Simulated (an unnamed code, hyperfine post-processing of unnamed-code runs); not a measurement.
# Li2NiF4: isotropic lines and sites in a paramagnetic 7Li spectrum

Calculated values: DFT, PBEsol+U, plane-wave PAW, default files (PAW set soft_2), collinear spin, scalar-relativistic (unnamed code), contact and point-dipole shifts scaled to 320 K with Θ = 0 K (a pure Curie law); spin-only moments, above the ordering temperature.

```
Ni F Li
1.0
    -2.87691    2.94963    4.09976
     2.87691   -2.94963    4.09976
     2.87691    2.94963   -4.09976
Ni F Li
2 8 4
Direct
  0.50000 0.00000 0.50000
  0.00000 0.00000 0.00000
  0.74739 0.75971 0.51231
  0.27644 0.76011 0.51633
  0.74739 0.23508 0.98769
  0.74378 0.76011 0.98367
  0.25622 0.23989 0.01633
  0.72356 0.23989 0.48367
  0.25261 0.76492 0.01231
  0.25261 0.24029 0.48769
  0.88693 0.63693 0.25000
  0.50000 0.00000 0.00000
  0.50000 0.50000 0.50000
  0.11307 0.36307 0.75000
```

7Li MAS at 9.4 T (155.6 MHz), 40 kHz, 320 K; contact and dipolar shift alone, no orbital or quadrupolar part; lines under 1.5 % of the strongest are left out. Lines of the NMR spectrum (strongest = 100):

```csv
position (ppm),intensity
-837.0,3.8
-579.9,12
-322.7,34
-105.3,6.6
-65.6,23
151.8,100
191.6,19
409.0,7.6
448.7,15
705.8,5.8
963.0,1.5
```

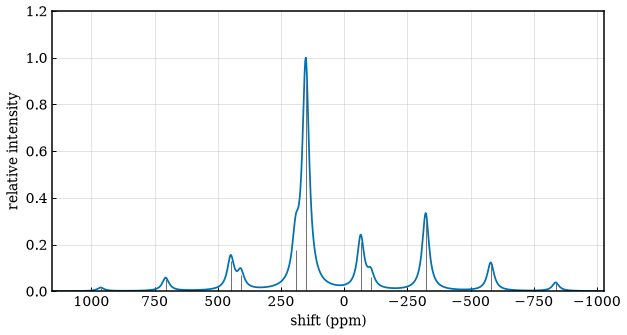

The NMR spectrum, broadened with Lorentzians of width 32 ppm; bars mark the lines.

Q: Find the isotropic shifts among the lines and assign them to the Li sites.

Sidebands are spaced by 257 ppm (the spinning rate over the resonance of 155.6 MHz). An isotropic line need not be the tallest: it is the area-weighted centre of its own family of sidebands, and the one that stays put when the rate is changed. Isotropic shifts: 152 ppm for atom 11 and the 1 atom equivalent to it (6 Ni through links of 120 to 122° (6)), reduced anisotropy -242 ppm; -66 ppm for atom 12 and the 1 atom equivalent to it (4 Ni through links of 92 to 94° (8)), reduced anisotropy 862 ppm. The families' total areas stand as 1:1; where areas are equal the match rests on the calculation.

The run (unnamed code, SCF and fields at the nuclei, PBEsol+U, spin-polarised, Li2NiF4, 14 atoms, k-mesh 5×5×5, cutoff 420 eV) took 16 s on 4 threads of Arm Neoverse V2, shared host.

[Logs are printed without paths, hosts, clocks, repeated set-up lines and the standing remarks that a program may print on its own settings, such as how far it seeks lower states.]

[Hosts, paths, dates, database ids (printed as entryN), source tags and the programs' standing remarks are cut or masked in the printed files.]
